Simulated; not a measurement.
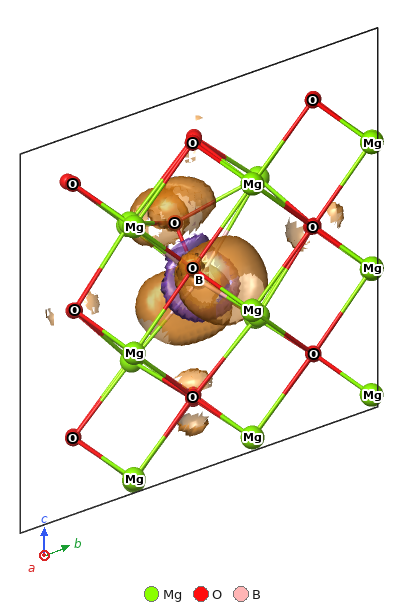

The picture shows: Interstitial B in MgO (54-site supercell, charge +1 at the neutral defect's positions). Change of density from the neutral defect, for each electron removed, positive where density is lost: orange surfaces at +0.02 and purple ones at −0.02 1/Å³, in the supercell (defect at the centre) seen along the a axis (the regions close to the nuclei are left out). Cores are masked to 0.9 Å (Mg), 0.6 Å (O) and 0.7 Å (B).

Host space group Fm-3m; k mesh 2×2×2, Gaussian smearing of 0.05 eV; spin-polarised; the charge is compensated by a uniform background, with no correction for the cell's size. The B atom has relaxed 1.5 Å away from where it was put; distances are from its end position. Periodic copies of the defect are only 8.9 Å apart, so its states may overlap. The defect started at one place with small seeded moments; other sites and spin states weren't tried.

Level of theory: DFT PBE, scalar-relativistic, plane waves, PAW.

Core electrons are frozen (PAW), so the fields are smoothed inside the atomic spheres.

> Where does the charge come from or go?

The map is the change of the whole density, so it holds the host's screening as well as the carrier: about 55 % of it stands above the even share that like atoms far from the site hold, and about 35 % lies on the two atoms within 1.5 Å of the site, out of 55. The largest shares are on the B atom at the site (25 %) and one O atom 1.3 Å from the site (10 %). Shares are sums over atomic cells sized by the Bader volumes. The moment goes from 1.0 to 0.0 μB. The moment changes by about one μB, so the electron removed is of one spin; this alone doesn't say whether it belongs to the defect or to a host band.

Run times: 5.3 min (charged defect), 11 s (perfect supercell) and 5.3 min (neutral defect), on 4 threads of Arm Neoverse N1, on a shared host.
